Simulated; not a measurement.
**Run report: PtS₂, geometry relaxation**

PtS₂ (P-3m1, 3 atoms in the cell), computed with DFT PBEsol, scalar-relativistic, plane waves, PAW, no spin polarisation.

The structure derives from an entry of the Crystallography Open Database. It belongs to a series of runs on one base structure; here: cell and atoms relaxed tightly for response. Figures and captions count atoms from 1; the log counts them from 0 in places.

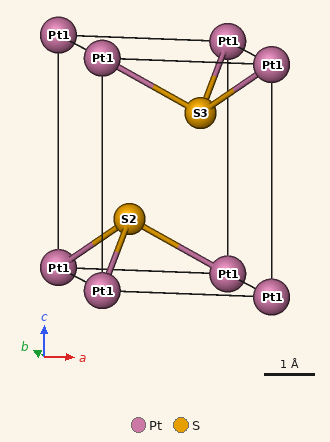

**Figure 1.** The input geometry (ball-and-stick view of the cell of the calculation, seen slightly off an axis; atoms are numbered from 1 in the order of the input). An atom can appear more than once, as a periodic image. Near neighbours in the periodic cell (some may lie outside the picture): Pt has 6 S at 2.38 Å; S has 3 Pt at 2.38 Å.

**The input**
```yaml
crystal:
  lattice:
    - [3.5713268732, 0.0, 0.0]
    - [-1.7856634366, 3.0928597974, 0.0]
    - [0.0, 0.0, 4.7682758043]
  atoms:
    - { symbol: Pt, position: [0.0, 0.0, 0.0] }
    - { symbol: S, position: [0.3333333333, 0.6666666667, 0.2509462048] }
    - { symbol: S, position: [0.6666666667, 0.3333333333, 0.7490537952] }
basis:
  ecutwfc: 420
kpoints:
  mp_grid: { grid: [12, 12, 8] }
hamiltonian:
  xc: pbesol
scf:
  occupations: { method: gaussian, width: 0.02 }
output:
  forces: true
  stress: true
  eigenvalues: true
relax:
  adjacent_minimum: "off"
  f_tol: 0.001
  max_steps: 60
  cell: { stress_tol: 0.01 }
```

Machine: 1 thread of Arm Neoverse N1, 54 GiB of memory available, shared host.

Run as:
```bash
dft run input.yaml --threads 1 --pin off --max-ram 1228MiB --backend cpu --events-out ev --progress --plain --runs-dir out
```

**Log**
```
Engine: dft, aarch64-unknown-linux-gnu
Pseudopotentials: kind: paw
Pseudopotential: Pt, paw, valence charge 18, recommended cutoff 420 eV (normal), Pt.paw
Pseudopotential: S, paw, valence charge 6, recommended cutoff 420 eV (normal), S.paw
Functional definition: PBEsol
  exchange = pbesol_x
  correlation = pbesol_c
Crystal: 3 atoms, lattice volume = 52.669 Å³
Basis set: ecut = 420 eV, 1005 PW (Γ), exchange–correlation on 48×48×64 points (8 copies of the dense FFT grid, shifted against one another)
Bands: 19, of which v1, the nominal top of the filled ones, is band 15 counted from 1 (14 counted from 0)
Symmetry: 12 space group operations
Space group: P-3m1 (ITA 164), of the structure as read, at distance tolerance 3.7e-5 Å
k-points: 131 of 1152
Non-local potential: Pt, projectors of the file, l = 0: 3, l = 1: 2, l = 2: 2, l = 3: 1
Non-local potential: S, projectors of the file, l = 0: 2, l = 1: 2, l = 2: 2
PAW form: soft (Blöchl's): semilocal exchange-correlation on the pseudo side does not see the compensation charge
PAW frozen core: Pt, regenerated for the run's functional, and the local potential with it (the file was generated under x = pbe(κ = 0.804, μ = 0.2195149727645171), c = pbe(β = 0.06672455060314922))
PAW frozen core: S, regenerated for the run's functional, and the local potential with it (the file was generated under x = pbe(κ = 0.804, μ = 0.2195149727645171), c = pbe(β = 0.06672455060314922))
PAW one-centre angular grid: Pt, 590 points (default); XC on 64 Gauss nodes
PAW one-centre angular grid: S, 110 points (default); XC on 64 Gauss nodes
Initial density: superposition of atomic densities (neutral atoms: chi_scale 0, normalization atom), corrected by the library's trained network
Initial wavefunctions: pseudopotential atomic-orbital guess
Functional: x = pbesol(κ = 0.804, μ = 0.12345679012345678), c = pbesol(β = 0.046)
SCF iter   1: F=—  HF=-14154.884997 eV  |F-HF|=—  |Δ(HF+E_count)|=         —  Δρ=4.43e-3  dr2=1.15e-2  ethr=1.77e-3  ⟨swp⟩=6.0  Hψ=12919  notcnv=0
preconditioner: auto → Resta (q_TF=auto, 2.484 Å⁻¹)  ε∞=7.2  [insulator: Δε(μ)=0.226 eV  Ē_g=9.664 eV  σ=0.020 eV  W_gap=1.00  n_scr=20 (ndim 8)  ℏωp=24.0 eV  f_vac=0.007  D(μ)=0.00/eV (n_scr^D=0)  ε∞_Penn≈7.2]
SCF iter   2: F=—  HF=-14154.883633 eV  |F-HF|=—  |Δ(HF+E_count)|=   1.36e-3  Δρ=2.51e-3  dr2=4.11e-3  ethr=3.82e-5  ⟨swp⟩=2.0  Hψ=4610  notcnv=0
SCF iter   3: F=—  HF=-14154.882875 eV  |F-HF|=—  |Δ(HF+E_count)|=   7.58e-4  Δρ=3.96e-4  dr2=5.46e-5  ethr=1.37e-5  ⟨swp⟩=2.0  Hψ=4440  notcnv=0
SCF iter   4: F=—  HF=-14154.882931 eV  |F-HF|=—  |Δ(HF+E_count)|=   5.66e-5  Δρ=1.21e-4  dr2=7.85e-6  ethr=1.82e-7  ⟨swp⟩=2.5  Hψ=3913  notcnv=0
SCF iter   5: F=—  HF=-14154.882936 eV  |F-HF|=—  |Δ(HF+E_count)|=   4.67e-6  Δρ=2.30e-5  dr2=3.02e-7  ethr=2.62e-8  ⟨swp⟩=2.1  Hψ=3643  notcnv=0
SCF iter   6: F=-14154.882936 eV  HF=-14154.882936 eV  |F-HF|=8.16e-9  |Δ(HF+E_count)|=   3.65e-7  Δρ=4.20e-6  dr2=1.21e-8  ethr=3.33e-10  ⟨swp⟩=5.0  Hψ=10042  notcnv=0
SCF 1 converged in 6 iterations: F = -14154.882936 eV  dr2 = 1.21e-8
  greatest PAW one-centre occupation: 1.000 electrons in one spin orbital (limit 2), on the Pt atom at site 0 (counted from 0), in its partial waves of l = 0
relax step   1: F+E_penalty+E_count = -14154.88293650 eV  Δ(F+E_penalty+E_count) = +0.000e0 eV  max|allowed force component| = 2.979e-3 eV/Å  Δτ_max = 0.0000 Å  P = +0.030 GPa  Ω = 52.669 Å³  (6 SCF iters, dr2 threshold 1.00e-7 eV, accepted)
Crystal: 3 atoms, lattice volume = 52.674 Å³
Initial density: handed on by an earlier stage of this run
Initial wavefunctions: those handed on with the density
iter 1 solved again at ethr=1.67e-9 eV; its pass at ethr=3.10e-3 eV (dr2=5.00e-7 eV) is discarded
SCF iter   1: F=—  HF=-14154.882887 eV  |F-HF|=—  |Δ(HF+E_count)|=         —  Δρ=2.84e-5  dr2=5.07e-7  ethr=1.67e-9  ⟨swp⟩=2.3  Hψ=13708  notcnv=0
preconditioner: auto → Resta (q_TF=auto, 2.484 Å⁻¹)  ε∞=7.2  [insulator: Δε(μ)=0.237 eV  Ē_g=9.656 eV  σ=0.020 eV  W_gap=1.00  n_scr=20 (ndim 8)  ℏωp=24.0 eV  f_vac=0.005  D(μ)=0.00/eV (n_scr^D=0)  ε∞_Penn≈7.2]
SCF iter   2: F=—  HF=-14154.882937 eV  |F-HF|=—  |Δ(HF+E_count)|=   4.93e-5  Δρ=1.42e-5  dr2=1.23e-7  ethr=1.67e-9  ⟨swp⟩=1.8  Hψ=3466  notcnv=0
SCF iter   3: F=—  HF=-14154.882937 eV  |F-HF|=—  |Δ(HF+E_count)|=   2.01e-8  Δρ=2.47e-6  dr2=4.16e-9  ethr=4.11e-10  ⟨swp⟩=2.3  Hψ=3660  notcnv=0
iter 4 did not close the SCF: its close was put off for the readings that it lacked (scf_convergence_deferred on its scf_iter line)
SCF iter   4: F=-14154.882937 eV  HF=-14154.882937 eV  |F-HF|=1.96e-10  |Δ(HF+E_count)|=   1.40e-9  Δρ=6.64e-7  dr2=3.01e-10  ethr=1.39e-11  ⟨swp⟩=2.1  Hψ=3705  notcnv=0
iter 5 did not close the SCF: its close was put off for the readings that it lacked (scf_convergence_deferred on its scf_iter line)
SCF iter   5: F=-14154.882937 eV  HF=-14154.882937 eV  |F-HF|=9.09e-12  |Δ(HF+E_count)|=  2.55e-10  Δρ=1.20e-7  dr2=9.56e-12  ethr=1.00e-12  ⟨swp⟩=2.0  Hψ=3659  notcnv=0
SCF iter   6: F=-14154.882937 eV  HF=-14154.882937 eV  |F-HF|=9.09e-12  |Δ(HF+E_count)|=  1.64e-11  Δρ=2.84e-8  dr2=6.38e-13  ethr=1.00e-12  ⟨swp⟩=1.5  Hψ=5659  notcnv=0
SCF 2 converged in 6 iterations: F = -14154.882937 eV  dr2 = 6.38e-13
relax step   2: F+E_penalty+E_count = -14154.88293672 eV  Δ(F+E_penalty+E_count) = -2.190e-7 eV  max|allowed force component| = 3.047e-5 eV/Å  Δτ_max = 0.0002 Å  P = -0.006 GPa  Ω = 52.674 Å³  energy of the carried Pulay correction = -1.043e-6 eV  (6 SCF iters, dr2 threshold 3.24e-9 eV, accepted)
Initial wavefunctions: pseudopotential atomic-orbital guess (no wavefunctions were taken with the density)
iter 1 solved again at ethr=1.08e-7 eV; its pass at ethr=3.10e-3 eV (dr2=3.23e-5 eV) is discarded
SCF iter   1: F=—  HF=-14154.882888 eV  |F-HF|=—  |Δ(HF+E_count)|=         —  Δρ=9.23e-7  dr2=3.07e-10  ethr=1.08e-7  ⟨swp⟩=3.0  Hψ=19576  notcnv=0
eigensolver tolerance schedule: the retry pair's looser diagonalisation over-reported the residual by 105129.00 of it (diagonalisation noise at an unbounded share of the residual, at the tolerance the schedule requests for it); recorded, not acted on — ethr = c·dr2/N_el stays at c = 1.0e-1
preconditioner: auto → Resta (q_TF=auto, 2.484 Å⁻¹)  ε∞=7.2  [insulator: Δε(μ)=0.238 eV  Ē_g=9.656 eV  σ=0.020 eV  W_gap=1.00  n_scr=20 (ndim 8)  ℏωp=24.0 eV  f_vac=0.005  D(μ)=0.00/eV (n_scr^D=0)  ε∞_Penn≈7.2]
SCF iter   2: F=—  HF=-14154.882938 eV  |F-HF|=—  |Δ(HF+E_count)|=   5.09e-5  Δρ=4.67e-7  dr2=7.68e-11  ethr=1.02e-12  ⟨swp⟩=3.8  Hψ=6528  notcnv=0
SCF iter   3: F=—  HF=-14154.882938 eV  |F-HF|=—  |Δ(HF+E_count)|=    0.00e0  Δρ=3.19e-7  dr2=3.34e-11  ethr=1.00e-12  ⟨swp⟩=1.0  Hψ=2489  notcnv=0
SCF iter   4: F=—  HF=-14154.882938 eV  |F-HF|=—  |Δ(HF+E_count)|=  5.46e-12  Δρ=6.24e-8  dr2=1.31e-12  ethr=1.00e-12  ⟨swp⟩=1.0  Hψ=2489  notcnv=0
iter 5 did not close the SCF: its close was put off for the readings that it lacked (scf_convergence_deferred on its scf_iter line)
SCF iter   5: F=-14154.882938 eV  HF=-14154.882938 eV  |F-HF|=3.64e-12  |Δ(HF+E_count)|=  1.82e-12  Δρ=3.17e-8  dr2=4.66e-13  ethr=1.00e-12  ⟨swp⟩=1.0  Hψ=2489  notcnv=0
iter 6 did not close the SCF: its close was put off for the readings that it lacked (scf_convergence_deferred on its scf_iter line)
SCF iter   6: F=-14154.882938 eV  HF=-14154.882938 eV  |F-HF|=9.09e-12  |Δ(HF+E_count)|=  9.09e-12  Δρ=2.04e-8  dr2=1.51e-13  ethr=1.00e-12  ⟨swp⟩=1.0  Hψ=2489  notcnv=0
iter 7 did not close the SCF: its close was put off for the readings that it lacked (scf_convergence_deferred on its scf_iter line)
SCF iter   7: F=-14154.882938 eV  HF=-14154.882938 eV  |F-HF|=3.64e-12  |Δ(HF+E_count)|=  9.09e-12  Δρ=9.93e-9  dr2=3.89e-14  ethr=1.00e-12  ⟨swp⟩=1.0  Hψ=2489  notcnv=0
iter 8 did not close the SCF: its close was put off for the readings that it lacked (scf_convergence_deferred on its scf_iter line)
SCF iter   8: F=-14154.882938 eV  HF=-14154.882938 eV  |F-HF|=0.00e0  |Δ(HF+E_count)|=  3.64e-12  Δρ=3.85e-9  dr2=5.57e-15  ethr=1.00e-12  ⟨swp⟩=1.0  Hψ=2489  notcnv=0
SCF iter   9: F=-14154.882938 eV  HF=-14154.882938 eV  |F-HF|=1.82e-12  |Δ(HF+E_count)|=  5.46e-12  Δρ=1.59e-9  dr2=1.03e-15  ethr=1.00e-12  ⟨swp⟩=2.0  Hψ=6749  notcnv=0
SCF 3 converged in 9 iterations: F = -14154.882938 eV  dr2 = 1.03e-15
relax step   3: F+E_penalty+E_count = -14154.88293836 eV  Δ(F+E_penalty+E_count) = -1.643e-6 eV  max|allowed force component| = 3.154e-5 eV/Å  Δτ_max = 0.0000 Å  P = -0.006 GPa  Ω = 52.674 Å³  stress off target by 7.68e-3 GPa  SCF on the basis re-selected at this cell (its energy is not comparable with the rows above)  (9 SCF iters)
```

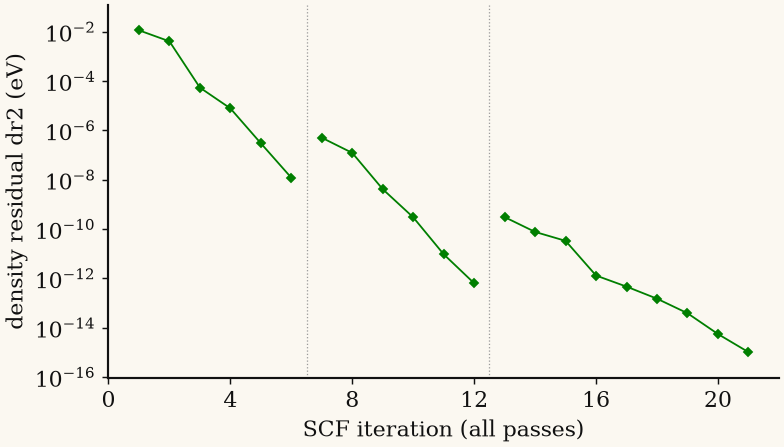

**Figure 2.** Convergence of the self-consistent field: density residual dr2 against the SCF iteration. The dotted lines part the SCF passes of the relaxation: geometry steps, rejected trials and re-solves on a re-selected basis. The passes take 6, 6 and 9 iterations.

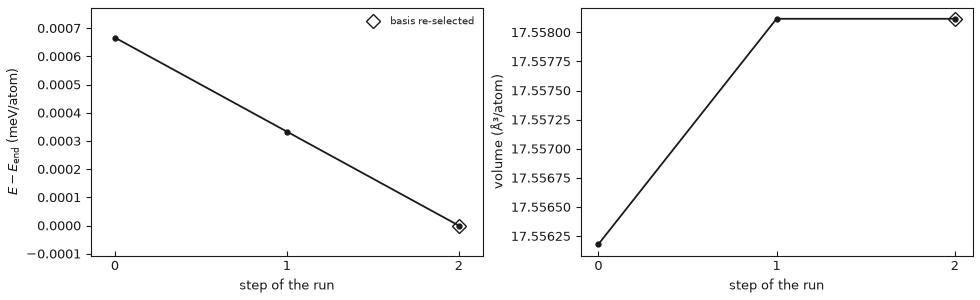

**Figure 3.** Progress of the relaxation, step by step (the first geometry is step 0 here and step 1 in the log). The energy falls by next to nothing (0.0 meV per atom) in 1 geometry step. Largest force component: 0.003 eV/Å at the start, under 0.0001 eV/Å at the end. Pressure: 0.03 GPa at the start and −0.01 GPa at the end. The atoms keep their places (all moves are under 0.005 Å). The cell stays as it was. The space group stays P-3m1 (No. 164). A last SCF at the same geometry on a re-selected plane-wave basis shifts the energy by next to nothing (0.0 meV per atom).

```
basis re-selected at this cell: Δ(F+E_penalty+E_count) = -1.643e-6 eV, ΔP = -0.000 GPa vs the last step (what re-selecting the basis moved, of the pressure what is left beyond the Pulay correction that the steps carried, after the strain that the cell walked since its last selection, with what the two solves' SCF thresholds leave and, on support functions, any second-order correction that the steps lacked; it is no measure of the basis error at this ecutwfc). This SCF's stress stands 7.68e-3 GPa from its target on what of the cell is left free (relax.cell.stress_tol is 1.00e-2 GPa) and its largest allowed force component is 3.15e-5 eV/Å (relax.f_tol is 1.00e-3 eV/Å): within both
SCF converged after 9 iterations
Free energy (F): -14154.882938 eV
Harris-Foulkes:  -14154.882938 eV  (|F-HF|=1.82e-12)
Internal energy: -14154.882938 eV  (E = F + TS)
E sigma→0 (E₀):  -14154.882938 eV
Fermi energy:    12.071444 eV
--- Per-component energies (eV) ---
  E_band       = -300.009548
  E_kinetic    = 850.608832
  E_local      = -2870.608007  (includes V_loc(G=0)·N_el)
  E_nonlocal   = 258.855792
  E_hartree    = 1119.567575
  E_xc         = -452.825830
  E_vxc        = -477.535241  (∫ρ·V_xc dr)
  E_paw        = -10484.048141  (= ΣΔE_a)
  E_vpaw       = -300.466251  (= ΣTr[D̂ρ^β])
  E_aug_tail   = 0.000176  (compensation charges beyond the density's cutoff)
  E_ewald      = -2576.844216
  E_core_change = 0.410880  (= ΣΔE_core)
  E_smearing   = -0.000000  (= −TS)
  E_closure    = 0.000000  (closes the sum)
  Σ components = -14154.882938   (vs F -14154.882938, Δ=0.00e0)
--- Forces (eV/Å), atoms counted from 1 ---
  atom   1  Pt     0.00000000    -0.00000000     0.00000000
  atom   2  S      0.00000000    -0.00000000    -0.00003154
  atom   3  S      0.00000000     0.00000000     0.00003154
  max |Σ_I F_I| component: 9.25e-18 eV/Å
--- Stress (GPa, compression-positive) ---
       -0.005568      -0.000000       0.000000
       -0.000000      -0.005568       0.000000
        0.000000       0.000000      -0.007679
  P = ⅓ Tr σ = -0.0063 GPa (-0.063 kbar)
--- Band table (eV; the first three rows and the last of 131) ---
  k-point 0: bands = ["-87.8980", "-42.1011", "-42.1011", "-41.9795", "-3.8940", "-0.5449", "4.4369", "4.8626", "4.8626", "7.7423", "7.7423", "9.5859", "10.4585", "10.4585", "11.9540", "13.4193", "13.4193", "15.6855", "16.9658"]
  k-point 1: bands = ["-87.8980", "-42.1011", "-42.1011", "-41.9795", "-3.8301", "-0.7266", "4.6791", "4.8699", "4.8699", "7.7346", "7.7346", "9.5439", "10.3905", "10.3905", "11.6894", "13.5462", "13.5462", "15.8233", "17.2686"]
  k-point 2: bands = ["-87.8980", "-42.1011", "-42.1011", "-41.9795", "-3.6515", "-1.1564", "4.8876", "4.8876", "5.2802", "7.7170", "7.7170", "9.3790", "10.2379", "10.2379", "11.1325", "13.8558", "13.8558", "16.2355", "17.9219"]
  k-point 130: bands = ["-87.8975", "-42.1156", "-42.1156", "-41.9766", "-1.5833", "-1.5833", "5.0475", "5.0475", "5.4021", "7.2815", "7.2815", "7.5374", "8.1835", "9.5313", "9.5313", "13.9409", "13.9409", "18.6776", "19.3416"]
--- Relaxed structure (2 steps of the walk, 2 accepted, 1 SCFs on fresh bases) ---
  F+E_penalty+E_count = -14154.88293836 eV   max|allowed force component| = 3.154e-5 eV/Å   (the final SCF, on the basis selected at the relaxed cell)
  cell:  # Å, volume = 52.6744 Å³
    - [3.5716654602802347, -1.9572595014424692e-33, 4.893148753606173e-34]
    - [-1.7858327301401173, 3.0931530224221233, -1.5159347752160416e-33]
    - [6.533113220126482e-34, -1.959933966037945e-33, 4.767898780972951]
  atoms:
    - { symbol: Pt, position: [-9.597546985138312e-35, 5.405399201215217e-37, 0.0] }
    - { symbol: S, position: [0.33333333333333326, 0.6666666666666665, 0.2509787591752307] }
    - { symbol: S, position: [0.6666666666666666, 0.33333333333333326, 0.7490212408247693] }
```

**Trajectory as extended XYZ (Å, eV, eV/Å), 3 frames, from step=1 to step=3**
```
3
Lattice="3.5713 0.0000 0.0000 -1.7857 3.0929 0.0000 0.0000 0.0000 4.7683" Properties=species:S:1:pos:R:3:forces:R:3 step=1 energy=-14154.88294 pressure_GPa=0.03
Pt    0.0000    0.0000    0.0000    0.0000   0.0000   0.0000
S     0.0000    2.0619    1.1966    0.0000   0.0000   0.0030
S     1.7857    1.0310    3.5717    0.0000   0.0000  -0.0030
3
Lattice="3.5717 0.0000 0.0000 -1.7858 3.0932 0.0000 0.0000 0.0000 4.7679" Properties=species:S:1:pos:R:3:forces:R:3 step=2 energy=-14154.88294 pressure_GPa=-0.01
Pt    0.0000    0.0000    0.0000    0.0000   0.0000   0.0000
S     0.0000    2.0621    1.1966    0.0000   0.0000   0.0000
S     1.7858    1.0311    3.5713    0.0000   0.0000   0.0000
3
Lattice="3.5717 0.0000 0.0000 -1.7858 3.0932 0.0000 0.0000 0.0000 4.7679" Properties=species:S:1:pos:R:3:forces:R:3 step=3 energy=-14154.88294 pressure_GPa=-0.01
Pt    0.0000    0.0000    0.0000    0.0000   0.0000   0.0000
S     0.0000    2.0621    1.1966    0.0000   0.0000   0.0000
S     1.7858    1.0311    3.5713    0.0000   0.0000   0.0000
```

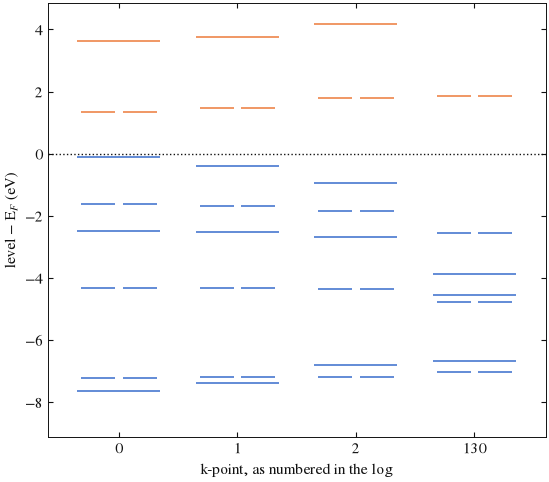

**Figure 4.** Kohn–Sham levels near the Fermi level (dotted) at the few k-points that the log prints; levels within 0.02 eV of each other stand side by side. Among these points the highest filled and lowest empty levels are 1.47 eV apart; the gap on the full mesh, 0.24 eV, has an edge at a point that isn't printed.

**Key numbers**

```csv
quantity,value
outcome,converged
space group (tolerance 0.01 Å),P-3m1 (164)
electrons treated,30
free energy,−14154.8829 eV
Fermi energy,12.071 eV
gap on the k-point mesh,0.24 eV
pressure,−0.01 GPa
final volume,52.67 Å³
largest force (length of the vector) at the end,under 0.001 eV/Å
final cell,"a = 3.572 Å, b = 3.572 Å, c = 4.768 Å, α = 90.00°, β = 90.00°, γ = 120.00°"
wall time,39 s
peak memory,0.4 GiB
```

Spin–orbit coupling is left out, which matters for Pt.
